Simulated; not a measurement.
# ε₂ of RbBr: LDA, PBE and PBEsol compared

RbBr (space group Fm3̄m, No. 225), with a = 6.854 Å. The same cell was run with LDA, PBE and PBEsol on 8 × 8 × 8 k-points with the bands interpolated in between, for independent particles. The plot shows ε₂.

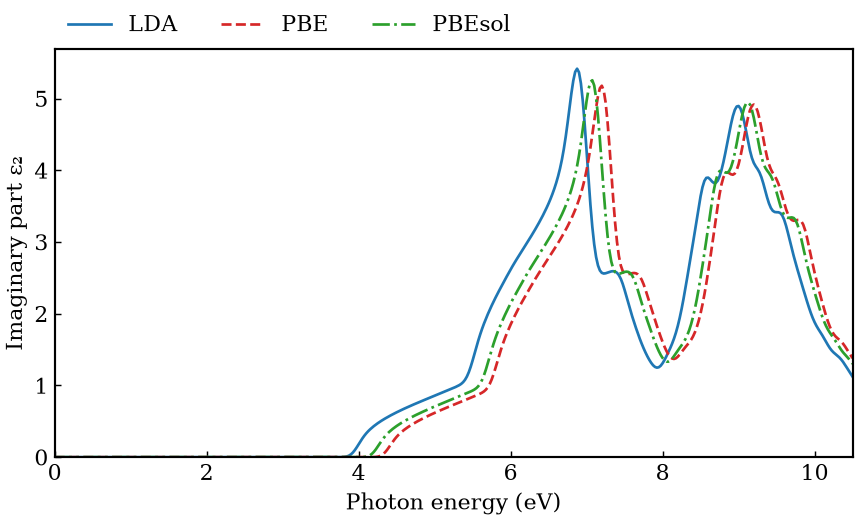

| functional | smallest vertical gap (eV) | ε∞ | one peak of ε₂ (eV) |
| --- | --- | --- | --- |
| LDA | 3.95 | 2.95 | 6.9 |
| PBE | 4.36 | 2.82 | 7.2 |
| PBEsol | 4.21 | 2.87 | 7.1 |

PBE opens the widest vertical gap, 4.36 eV, 0.41 eV more than LDA, and has the lowest ε∞. Moved up by 0.30 eV, the curve of LDA stays within 9 % of the tallest peak from that of PBE. Excitons are missing, so measured absorption is stronger near its onset. Local fields are left out. All of these functionals as a rule give too small a gap.

Unless a measurement is named, the values are calculated.

Run times and hardware (SCF, optical response and bands, RbBr, 2 atoms, k-mesh 6×6×6, cutoff 420 eV, dense mesh 8×8×8), all on 4 threads of Arm Neoverse V1, shared host:

| level | wall time |
| --- | --- |
| PBEsol | 6.8 s |
| LDA | 6.8 s |
| PBE | 6.5 s |
